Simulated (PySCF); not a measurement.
# C₅H₁₀: NMR shifts and spin-spin couplings

What NMR shifts and spin-spin couplings should C₅H₁₀ (`C=CCCC`) show?

Programs: PySCF 2.14.0, with density-fitted response routines of our own. Each step states its level of theory. These are calculated values for one molecule in the gas phase, unless marked as measured. Atoms count from 0, in the outputs and in this text.

**1. The molecule as given**

15 atoms, charge 0, multiplicity 1; geometry from: GFN2-xTB.

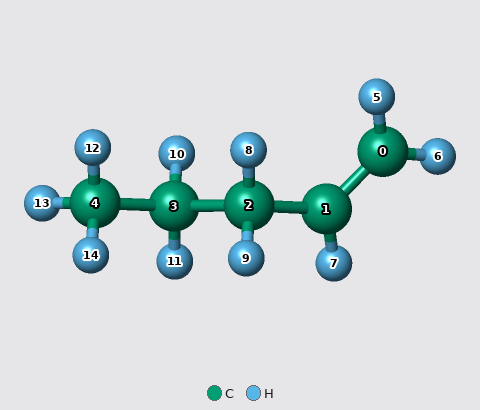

The starting geometry (carbon teal, hydrogen blue), atoms numbered.

**2. NMR shieldings: PBE0/pcSseg-1**

The job: settings as JSON, then the geometry in Å.

```
{"job": {"kind": "nmr", "xc": "PBE0", "basis": "pcSseg-1"}, "charge": 0, "multiplicity": 1}
C      2.453118     0.907249     0.289085
C      1.621768    -0.053266    -0.067202
C      0.272457    -0.274469     0.536273
C     -0.838564    -0.115604    -0.506479
C     -2.215377    -0.348335     0.101995
H      2.205204     1.608356     1.069469
H      3.415893     1.034322    -0.175930
H      1.892239    -0.742563    -0.857290
H      0.109941     0.433014     1.351883
H      0.224493    -1.287047     0.948705
H     -0.790455     0.890664    -0.928745
H     -0.674251    -0.825052    -1.320733
H     -2.402972     0.363232     0.903230
H     -2.992116    -0.229627    -0.649954
H     -2.285792    -1.352884     0.513989
```

With the program's defaults for keys left out, this is: GIAO PBE0/pcSseg-1 NMR shielding, non-relativistic, gas phase.

**Question.** This job is followed by: B3LYP/pcJ-1 indirect spin-spin coupling, non-relativistic, gas phase. What will the session give for the following? ¹³C shifts against TMS (PBE0/pcSseg-1); ¹H shifts against TMS (PBE0/pcSseg-1, means over atoms taken as alike); largest coupling of the table (B3LYP/pcJ-1).

**Answer**, as computed:

| quantity | value |
| --- | --- |
| ¹³C shifts against TMS (PBE0/pcSseg-1) | 148.9, 120.2, 43.8, 29.0, 17.3 ppm |
| ¹H shifts against TMS (PBE0/pcSseg-1, means over atoms taken as alike) | 6.20, 5.37, 5.20, 2.02, 1.36, 1.07 ppm |
| measured, and computed on the same scale | C2 δ 36.2, 43.8; C3 δ 22.4, 29.0; C4 δ 13.6, 17.3; H8 δ 2.02, 2.02; H10 δ 1.43, 1.36; H12 δ 0.91, 1.07 ppm |
| largest coupling of the table (B3LYP/pcJ-1) | ¹J(C,H) C0–H6, 162.5 Hz |

**Reading.** The most deshielded carbon is C1 (alkene CH), at 148.9 ppm: the olefinic region. The most deshielded hydrogen is H7 (hydrogen on an alkene CH), at 6.20 ppm: attached to an sp2 carbon and in the plane of the double bond. At PBE0/pcSseg-1: The widest tensor belongs to C1: span 242 ppm, with a paramagnetic part of -218 ppm. Against the measured ¹³C shifts the unscaled results are off by 5.9 ppm on average (signed mean +5.9, 3 signals). Against the measured ¹H shifts the unscaled results are off by 0.08 ppm on average (signed mean +0.03, 3 signals). Vibration, temperature and solvent are missing from the calculation, and it holds one conformer, so part of the miss against the measured shifts is not the functional's. Of the pairs tabulated at B3LYP/pcJ-1, C0–H6 couples most strongly (162.5 Hz; Fermi contact 161.4 Hz). Couplings across rotatable bonds belong to this one conformer; where others are populated, the observed values are averages, and the simulated multiplets take (2 J gauche + J anti)/3 across rotating chain bonds.

**Sources of the measured values.**

From Pretsch, Buehlmann, Badertscher, Structure Determination of Organic Compounds, 4th ed. (2009), for a solution: ¹³C shift of C2 against TMS 36.2 ppm; ¹³C shift of C3 against TMS 22.4 ppm; ¹³C shift of C4 against TMS 13.6 ppm; ¹H shift of H8, H9 against TMS 2.02 ppm; ¹H shift of H10, H11 against TMS 1.43 ppm; ¹H shift of H12, H13, H14 against TMS 0.91 ppm.

Wall-clock times with 15 atoms in the input: PBE0/pcSseg-1 NMR shielding, 9.7 s; B3LYP/pcJ-1 indirect spin-spin coupling, 26 s. They ran on one thread (processor not recorded). Each time covers all that its run computed.
